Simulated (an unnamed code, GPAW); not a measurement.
# Accuracy in the optics of CdCl2 (model structure)

Settings are changed, step by step, from a base run on CdCl2 (model structure). The structure is a model built here, which may or may not match a known phase. The cell is first relaxed with the unnamed code.

Method: DFT, PBE, plane-wave PAW (GPAW data sets), scalar-relativistic, RPA, optical limit, in GPAW 26.7.0.

**1. The starting structure**

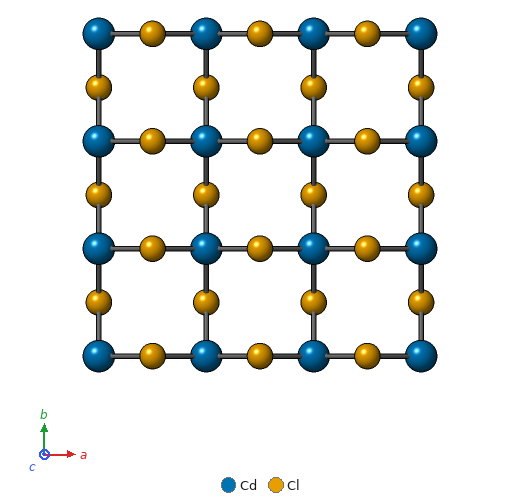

The cell as given, from above (cadmium blue, chlorine orange). 3×3×1 cells are drawn. Some periodic images of atoms are drawn too.

The cell holds 3 atoms: 1 Cd and 2 Cl. Its edges and angles: a = 3.925 Å, b = 3.925 Å, c = 29.459 Å, α = 90.0°, β = 90.0°, γ = 90.0°. All Zn replaced by Cd in a single layer of ZnCl2. Vacuum lies along c. The height across the vacuum is the one that the program set for its solve, not the one typed.

**2. Relaxation**

The structure was built or cut out here, so it is relaxed before any spectrum is computed.

This step: DFT, PBE, plane-wave PAW, default files, scalar-relativistic, relaxation (unnamed code).

input.yaml reads:

```yaml
crystal:
  lattice:
    - [3.92472393, 0.0, 0.0]
    - [0.0, 3.92472393, 0.0]
    - [0.0, 0.0, 18.6675]
  atoms:
    - { symbol: Cd, position: [0.0, 0.0, 0.5] }
    - { symbol: Cl, position: [0.5, 0.0, 0.57578716] }
    - { symbol: Cl, position: [0.0, 0.5, 0.42421284] }
  periodic: [true, true, false]
kpoints:
  mp_grid: { grid: [6, 6, 1] }
scf:
  occupations: { method: fermi_dirac, width: 0.05 }
hamiltonian:
  xc: pbe
output:
  forces: true
  stress: true
  write_density: true
  write_potential: true
  elf: true
  volumetric_format: npy
relax:
  f_tol: 0.02
  max_steps: 50
  cell: {}
```

Started as:

```bash
> dft run input.yaml --threads 1 --pin off --max-ram 4096MiB --backend cpu --events-out ev --progress --plain --runs-dir out
```

Numbers of over 12 decimals in the logs are rounded to 6 here.

The log of the run:

```text
[...]
--- Relaxed structure (6 steps of the walk, 6 accepted, 1 SCFs on fresh bases) ---
  F+E_penalty+E_count = -10416.62395106 eV   max|allowed force component| = 8.629e-4 eV/Å   (the final SCF, on the basis selected at the relaxed cell)
  cell:  # Å, volume = 489.1406 Å³
    - [4.074813, 0, 0]
    - [0, 4.074813, 0.0]
    - [0, 0.0, 29.4590272372]
  atoms:
    - { symbol: Cd, position: [0, 0, 0.316838] }
    - { symbol: Cl, position: [0.5, 0, 0.366519] }
    - { symbol: Cl, position: [0, 0.5, 0.267157] }
[key lines of the parts left out:]
SCF converged after 6 iterations
Free energy (F): -10416.623951 eV
Fermi energy:    -6.083453 eV
P = ½ c Tr σ = 0.0045 N/m
```

Elapsed: 45 s, on 1 thread of Arm Neoverse V2, shared host; peak memory 0.54 GiB.

With the open boundary the program solves in a cell lengthened to 29.5 Å along the normal; volumes below are of that cell.

The steps of the relaxation:

| step | energy less that of the first step (eV) | largest force component (eV/Å) | volume (Å³) |
| --- | --- | --- | --- |
| 1 | 0.0000 | 0.8315 | 453.77 |
| 2 | -0.1132 | 0.0461 | 462.77 |
| 3 | -0.1183 | 0.0110 | 468.81 |
| 4 | -0.1241 | 0.0499 | 483.61 |
| 5 | -0.1249 | 0.0261 | 488.45 |
| 6 | -0.1250 | 0.0009 | 489.14 |
| 7* | -0.1258 | 0.0009 | 489.14 |

Relaxation steps marked * repeat the geometry before them on a plane-wave basis chosen anew for their cell, so energy and pressure can jump there.

The run keeps the 8 symmetry operations that it works with, so distortions that break them were not tested.

| cell as run | before | after | change |
| --- | --- | --- | --- |
| a (Å) | 3.925 | 4.075 | +3.8 % |
| b (Å) | 3.925 | 4.075 | +3.8 % |

The atoms that moved most (Å, along periodic axes as changes of fractional coordinates times the final cell, across vacuum about the mean position):

| atom | dx | dy | dz | length |
| --- | --- | --- | --- | --- |
| Cl3 | 0.000 | 0.000 | -0.049 | 0.049 |
| Cl2 | 0.000 | 0.000 | 0.049 | 0.049 |

Final coordinates:

```
Cd Cl
1.0
     4.07481    0.00000    0.00000
     0.00000    4.07481    0.00000
     0.00000    0.00000   29.45903
Cd Cl
1 2
Direct
  0.00000 0.00000 0.31684
  0.50000 0.00000 0.36652
  0.00000 0.50000 0.26716
```

The relaxation ends with a largest force component of 8.6e-4 eV/Å.

**3. Ground state**

The self-consistent density comes first; it also tells whether there is a gap, which decides the occupations and the need for a Drude term.

This step: DFT, PBE, plane-wave PAW (GPAW data sets), scalar-relativistic, ground state (GPAW 26.7.0).

The cell differs from the one that the last finished run ended in (c 29.459 → 18.668 Å).

gs.py reads:

```python
from ase import Atoms
from ase.dft.bandgap import bandgap
from gpaw import GPAW, PW, FermiDirac

atoms = Atoms(['Cd', 'Cl', 'Cl'],
              cell=[[4.074812742000, 0.000000000000, 0.000000000000],
                    [0.000000000000, 4.074812742000, 0.000000000000],
                    [0.000000000000, 0.000000000000, 18.667500000000]],
              scaled_positions=[[0.000000000000, 0.000000000000, 0.500000000000],
                                [0.500000000000, 0.000000000000, 0.578401323300],
                                [1.000000000000, 0.500000000000, 0.421598676700]],
              pbc=[True, True, False])
atoms.calc = GPAW(mode=PW(500), xc='PBE', kpts={'size': (6, 6, 1), 'gamma': True},
                  occupations=FermiDirac(0.05), maxiter=150, txt='gs.txt')
print('energy (eV)', atoms.get_potential_energy())
print('Fermi level (eV)', atoms.calc.get_fermi_level())
print('valence electrons', atoms.calc.get_number_of_electrons())
print('gap (eV)', bandgap(atoms.calc, output=None)[0])
print('direct gap (eV)', bandgap(atoms.calc, direct=True, output=None)[0])
atoms.calc.write('gs.gpw')
```

Started as:

```bash
> OMP_NUM_THREADS=1 python gs.py
```

The log of the run:

```text
__  _  _
 | _ |_)|_||  |
 |__||  | ||/\| - 26.7.0

Versions:
  Python: 3.12.14
  ASE:    3.29.0
  Numpy:  2.5.5
  Scipy:  1.18.1
  Libxc:  7.0.0

Input parameters:
  mode=PW(ecut=500.0),
  kpts=MonkhorstPack(size=(6, 6, 1), gamma=True),
  maxiter=150,
  occupations=Occupations(name='fermi-dirac', width=0.05, fixmagmom=False),
  xc=XC(name='PBE')

Diagonalizing LCAO Hamiltonian
Converting LCAO to pw mode
    .---------.
[...]
|          6 |       -11.653 |     2.000 |
[...]
|         15 |         1.869 |     0.000 |
|         16 |         2.058 |     0.000 |

Gap: 3.638 eV
Transition (v -> c):
  (s=0, k=0, n=12, [0.00, 0.00, 0.00]) -> (s=0, k=0, n=13, [0.00, 0.00, 0.00])
No difference between direct/indirect transitions
vacuum-level: 2.241  # V

--- standard output ---
energy (eV) -7.693837
Fermi level (eV) -3.690209
valence electrons 26.0
gap (eV) 3.638121
direct gap (eV) 3.638121
[key lines of the parts left out:]
Converged in 9 steps
Free energy:      -7.693837
dipole moment: (-28.556630, -28.556630, -0.000022)  # |e|*Ang
```

Read-outs, printed or worked out from the files:

| Quantity | Value |
| --- | --- |
| energy | -7.694 eV |
| Fermi energy | -3.690 eV |
| gap on the k-mesh | 3.638 eV |
| direct gap on the mesh | 3.638 eV |
| electrons | 26 |

There is a gap, 3.64 eV on this mesh (points off the mesh can give less), so no carriers' term is needed.

**4. Bands for the response**

The response needs many more empty bands than the density does.

This step: DFT, PBE, plane-wave PAW (GPAW data sets), scalar-relativistic, bands at fixed density (GPAW 26.7.0).

nscf.py reads:

```python
from ase.dft.bandgap import bandgap
from gpaw import GPAW, FermiDirac

calc = GPAW('gs.gpw').fixed_density(kpts={'size': (16, 16, 1), 'gamma': True}, nbands=65, convergence={'bands': 59},
                                    occupations=FermiDirac(0.001), txt='nscf.txt')
print('gap (eV)', bandgap(calc, output=None)[0])
print('direct gap (eV)', bandgap(calc, direct=True, output=None)[0])
print('top band over the Fermi level (eV)', min(calc.get_eigenvalues(kpt=k)[58] for k in range(len(calc.get_ibz_k_points()))) - calc.get_fermi_level())
calc.write('full.gpw', mode='all')
```

Started as:

```bash
> OMP_NUM_THREADS=1 python nscf.py
```

The log of the run:

```text
Diagonalizing LCAO Hamiltonian
Converting LCAO to pw mode
convergence criteria:
- Maximum integral of absolute [eigenst]ate change: 4e-08 eV^2 / valence electron
maximum number of iterations: 150

SCF iterations
|iter     |      energy | eigst |  dens |
|iter:   1||             | +3.67 |       |
|iter:   2||             | +2.25 |       |
|iter:   3||             | +1.27 |       |
[...]
|iter:  14||             | -6.61 |       |
|iter:  15||             | -7.05 |       |
|iter:  16||             | -7.48c|       |
SCF steps: 16
  __  _  _
 | _ |_)|_||  |
 |__||  | ||/\| - 26.7.0

Versions:
  Python: 3.12.14
  ASE:    3.29.0
  Numpy:  2.5.5
  Scipy:  1.18.1
  Libxc:  7.0.0

Input parameters:
  mode=PW(ecut=500.0),
  convergence={'bands': 59},
  gpts=array([24, 24, 98]),
  kpts=MonkhorstPack(size=(16, 16, 1), gamma=True),
  maxiter=150,
  nbands=65,
  occupations=Occupations(name='fermi-dirac', width=0.001, fixmagmom=False),
  parallel={},
  xc=XC(name='PBE')

--- standard output ---
gap (eV) 3.638121
direct gap (eV) 3.638121
top band over the Fermi level (eV) 18.200076
```

**5. Dielectric function, RPA**

Transitions between filled and empty bands, summed over the zone, give the optical response, so mesh, band count and broadening shape it.

The induced potential is part of this response.

This step: DFT, PBE, plane-wave PAW (GPAW data sets), scalar-relativistic, RPA, optical limit (GPAW 26.7.0).

df.py reads:

```python
from gpaw.response.df import DielectricFunction

df = DielectricFunction('full.gpw', frequencies={'type': 'nonlinear', 'domega0': 0.03, 'omega2': 8},
                        ecut=30,
                        eta=0.1,
                        nbands=59,
                        truncation='2D',
                        txt='df.txt')
for direction in ['x', 'z']:
    df.get_polarizability(xc='RPA', direction=direction, filename=f'df_{direction}.csv')
```

Started as:

```bash
> OMP_NUM_THREADS=1 python df.py
```

The log of the run:

```text
Using integrator: PointIntegrator
NonLinearFrequencyDescriptor(from 0.000 to 35.033 eV, 416 points)
Nonperiodic BCs:  [False False  True]
Using integrator: PointIntegrator
NonLinearFrequencyDescriptor(from 0.000 to 35.033 eV, 416 points)
Nonperiodic BCs:  [False False  True]

Calculating chi0 body with:
    Ground state adapter containing:
    Number of spins: 1
    Number of kpoints: 256
    Number of irreducible kpoints: 45
    Number of completely occupied states: 13
    Number of partially occupied states: 13

    Linear response parametrization:
    q_c: [0.0, 0.0, 0.0]
[...]
Calculating chi0 optical extensions with:
    Ground state adapter containing:
    Number of spins: 1
    Number of kpoints: 256
    Number of irreducible kpoints: 45
    Number of completely occupied states: 13
    Number of partially occupied states: 13

    Linear response parametrization:
    Number of frequency points: 416
    Planewave cutoff: 30.0
    Number of bands: 59
    Number of planewaves: 113
    Broadening (eta): 0.1
Integrating chi0 head and wings.

Symmetries of q_c:
    Direct symmetries (Uq -> q): 8
    Indirect symmetries (TUq -> q): 8
In total 16 allowed symmetries.

45 groups of equivalent kpoints. 82.421875% reduction.

Integral kind: spectral function wings
```

Numbers from this step:

- static polarisability along x: 0.8035 Å
- strongest absorbance peak: 8.185 eV
- peak absorbance: 6.566 %

The absorbance of the free sheet, E ∥ x has structure finer than the step of the table below, so its rows give means over 1 eV, whole bins alone (the curve runs from 0 to 18.2 eV). Peaks (eV: height): 5.4: 4.60, 7.0: 3.56, 8.2: 6.54, 11.0: 6.49, 12.8: 5.15, 15.6: 4.08.

Values under the direct gap are tails of Lorentzian lines. Absorbance of the free sheet, E ∥ x against photon energy; means over each step:

| photon energy (eV) | absorbance of the free sheet, E ∥ x (%) |
| --- | --- |
| 1 | 0.00266 |
| 2 | 0.0135 |
| 3 | 0.0821 |
| 4 | 1.24 |
| 5 | 2.87 |
| 6 | 2.78 |
| 7 | 2.80 |
| 8 | 4.98 |
| 9 | 4.66 |
| 10 | 5.11 |
| 11 | 6.01 |
| 12 | 4.33 |
| 13 | 4.78 |
| 14 | 3.84 |
| 15 | 3.38 |
| 16 | 3.57 |
| 17 | 3.16 |

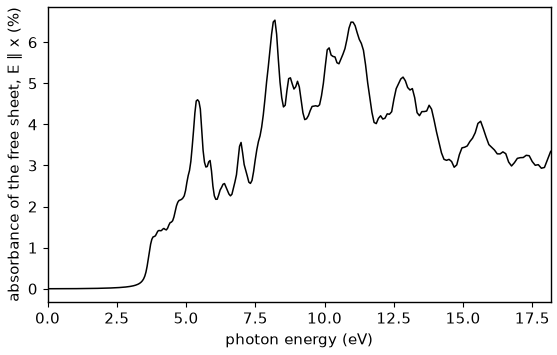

Absorbance of the free sheet, E ∥ x, plotted against photon energy.

**6. Scissors of 1 eV**

A scissors shift moves all empty bands up rigidly, as a cheap stand-in for the quasiparticle correction.

df.py: that of step 5 with these lines changed.

```diff
@@ -7,4 +7,5 @@
                         truncation='2D',
+                        eshift=1,
                         txt='df.txt')
-for direction in ['x', 'z']:
+for direction in ['x']:
     df.get_polarizability(xc='RPA', direction=direction, filename=f'df_{direction}.csv')
```

Started as:

```bash
> OMP_NUM_THREADS=1 python df.py
```

The log of the run:

```text
Using integrator: PointIntegrator
NonLinearFrequencyDescriptor(from 0.000 to 35.033 eV, 416 points)
Nonperiodic BCs:  [False False  True]
Using integrator: PointIntegrator
NonLinearFrequencyDescriptor(from 0.000 to 35.033 eV, 416 points)
Nonperiodic BCs:  [False False  True]

Calculating chi0 body with:
    Ground state adapter containing:
    Number of spins: 1
    Number of kpoints: 256
    Number of irreducible kpoints: 45
    Number of completely occupied states: 13
    Number of partially occupied states: 13

    Linear response parametrization:
    q_c: [0.0, 0.0, 0.0]
[...]
Calculating chi0 optical extensions with:
    Ground state adapter containing:
    Number of spins: 1
    Number of kpoints: 256
    Number of irreducible kpoints: 45
    Number of completely occupied states: 13
    Number of partially occupied states: 13

    Linear response parametrization:
    Number of frequency points: 416
    Planewave cutoff: 30.0
    Number of bands: 59
    Number of planewaves: 113
    Broadening (eta): 0.1
Integrating chi0 head and wings.

Symmetries of q_c:
    Direct symmetries (Uq -> q): 8
    Indirect symmetries (TUq -> q): 8
In total 16 allowed symmetries.

45 groups of equivalent kpoints. 82.421875% reduction.

Integral kind: spectral function wings
```

This step gave:

```
static polarisability along x : 0.7152 Å
strongest absorbance peak     : 9.187 eV
peak absorbance               : 7.340 %
```

The absorbance of the free sheet has structure finer than the step of the table below, so its rows give means over 1 eV, whole bins alone (the curve runs from 0 to 18.2 eV). Peaks (eV: height): base run 5.4: 4.60, 7.0: 3.56, 8.2: 6.54, 11.0: 6.49, 12.8: 5.15, 15.6: 4.08; scissors of 1 eV 6.4: 5.42, 8.0: 4.08, 9.2: 7.28, 11.9: 7.08, 13.9: 5.56, 16.6: 4.35.

The runs together. The absorbance of the free sheet by photon energy; means over each step:

| photon energy (eV) | base run (%) | scissors of 1 eV (%) |
| --- | --- | --- |
| 1 | 0.00266 | 0.00156 |
| 2 | 0.0135 | 0.00693 |
| 3 | 0.0821 | 0.0219 |
| 4 | 1.24 | 0.110 |
| 5 | 2.87 | 1.54 |
| 6 | 2.78 | 3.42 |
| 7 | 2.80 | 3.24 |
| 8 | 4.98 | 3.20 |
| 9 | 4.66 | 5.58 |
| 10 | 5.11 | 5.17 |
| 11 | 6.01 | 5.62 |
| 12 | 4.33 | 6.56 |
| 13 | 4.78 | 4.71 |
| 14 | 3.84 | 5.17 |
| 15 | 3.38 | 4.13 |
| 16 | 3.57 | 3.63 |
| 17 | 3.16 | 3.82 |

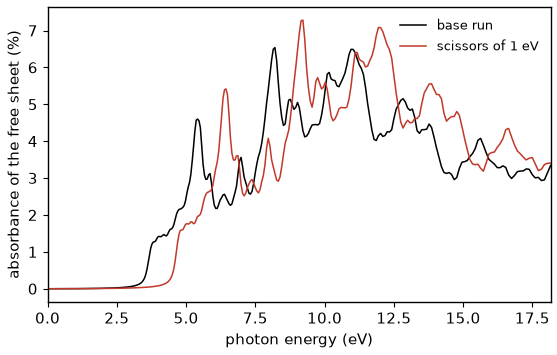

Absorbance of the free sheet, plotted against photon energy.

The static polarisability goes from 0.803 to 0.715 Å and the strongest peak goes from 8.18 to 9.19 eV.

**7. A changed input**

In this try the input is made faulty on purpose, to show what that does.

df.py: that of step 6 with these lines changed.

```diff
@@ -4,6 +4,5 @@
                         ecut=30,
-                        eta=0.1,
+                        eta=2.0,
                         nbands=59,
                         truncation='2D',
-                        eshift=1,
                         txt='df.txt')
```

Started as:

```bash
> OMP_NUM_THREADS=1 python df.py
```

The log of the run:

```text
Using integrator: PointIntegrator
NonLinearFrequencyDescriptor(from 0.000 to 35.033 eV, 416 points)
Nonperiodic BCs:  [False False  True]
Using integrator: PointIntegrator
NonLinearFrequencyDescriptor(from 0.000 to 35.033 eV, 416 points)
Nonperiodic BCs:  [False False  True]

Calculating chi0 body with:
    Ground state adapter containing:
    Number of spins: 1
    Number of kpoints: 256
    Number of irreducible kpoints: 45
    Number of completely occupied states: 13
    Number of partially occupied states: 13

    Linear response parametrization:
    q_c: [0.0, 0.0, 0.0]
    Number of frequency points: 416
    Planewave cutoff: 30.0
    Number of bands: 59
    Number of planewaves: 113
    Broadening (eta): 2.0

Integrating chi0 body.

Symmetries of q_c:
    Direct symmetries (Uq -> q): 8
    Indirect symmetries (TUq -> q): 8
In total 16 allowed symmetries.

45 groups of equivalent kpoints. 82.421875% reduction.

Integral kind: spectral function

Calculating chi0 optical extensions with:
    Ground state adapter containing:
    Number of spins: 1
    Number of kpoints: 256
    Number of irreducible kpoints: 45
    Number of completely occupied states: 13
    Number of partially occupied states: 13

    Linear response parametrization:
    Number of frequency points: 416
    Planewave cutoff: 30.0
    Number of bands: 59
    Number of planewaves: 113
    Broadening (eta): 2.0
Integrating chi0 head and wings.

Symmetries of q_c:
    Direct symmetries (Uq -> q): 8
    Indirect symmetries (TUq -> q): 8
In total 16 allowed symmetries.

45 groups of equivalent kpoints. 82.421875% reduction.

Integral kind: spectral function wings
```

The run finished. A setting was moved off its sound value on purpose, so it serves as a test and not as the result.

The fault put into the input: a broadening of electronvolts.

The base run's input doesn't have this fault.

The static polarisability goes from 0.803 to 0.743 Å and the strongest peak, at 8.18 eV before, now lies at 11.4 eV. The lines are 2 eV wide here and 0.1 eV there, which moves peaks by itself.

The absorbance of the free sheet has structure finer than the step of the table below, so its rows give means over 1 eV, whole bins alone (the curve runs from 0 to 18.2 eV). Peaks (eV: height): sound run 5.4: 4.60, 7.0: 3.56, 8.2: 6.54, 11.0: 6.49, 12.8: 5.15, 15.6: 4.08; this run 11.4: 4.12.

The runs together. The absorbance of the free sheet by photon energy; means over each step:

| photon energy (eV) | sound run (%) | this run (%) |
| --- | --- | --- |
| 1 | 0.00266 | 0.0387 |
| 2 | 0.0135 | 0.165 |
| 3 | 0.0821 | 0.435 |
| 4 | 1.24 | 0.899 |
| 5 | 2.87 | 1.49 |
| 6 | 2.78 | 2.05 |
| 7 | 2.80 | 2.58 |
| 8 | 4.98 | 3.13 |
| 9 | 4.66 | 3.59 |
| 10 | 5.11 | 3.91 |
| 11 | 6.01 | 4.09 |
| 12 | 4.33 | 4.09 |
| 13 | 4.78 | 3.97 |
| 14 | 3.84 | 3.81 |
| 15 | 3.38 | 3.65 |
| 16 | 3.57 | 3.54 |
| 17 | 3.16 | 3.48 |

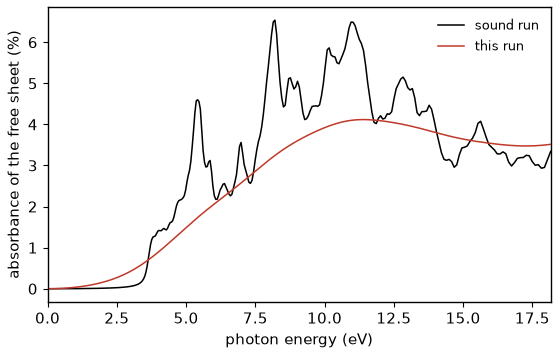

Absorbance of the free sheet, plotted against photon energy.

(Part 1 of 2 ends here.)

[Machine, clock and banner lines and Python warnings are left out of the logs.]

[Logs are printed without paths, hosts, clocks, repeated set-up lines and the standing remarks that a program may print on its own settings, such as how far it seeks lower states.]

[Hosts, paths, dates, database ids (printed as entryN), source tags and the programs' standing remarks are cut or masked in the printed files.]
